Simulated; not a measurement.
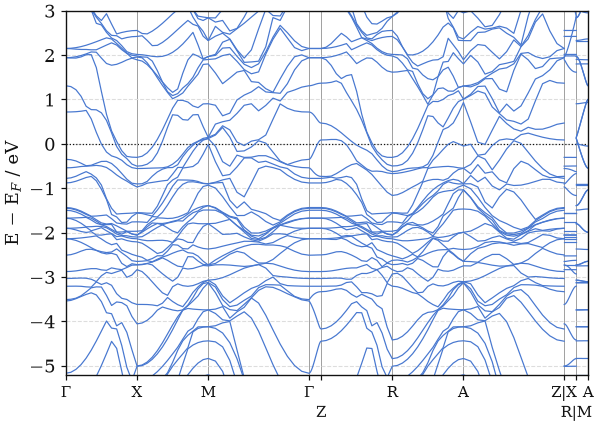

Band structure of Ti2Al5Ni3, space group P4/mmm (No. 123), 10 atoms in the cell. Level of theory: DFT r2SCAN, scalar-relativistic, plane waves, PAW, no spin polarisation, 14×14×4 k mesh, Gaussian smearing of 0.1 eV. Energies are counted from the Fermi level.

A metal: bands cross the Fermi level along this path. Bands cross the Fermi level on Γ–X, X–M, M–Γ, Γ–Z, Z–R, R–A, A–Z and M–A, and not on X–R. At X the nearest levels lie 0.31 eV below and 1.89 eV above the Fermi level.

The run has no spin polarisation, so a magnetic state may lie lower. The structure is an invented one, so it need not be a known or stable phase.

Cost: the r2SCAN single point behind this took 11 min on one thread of Intel Xeon at 2.5 GHz (Skylake/Cascade Lake). Shared host; development build.
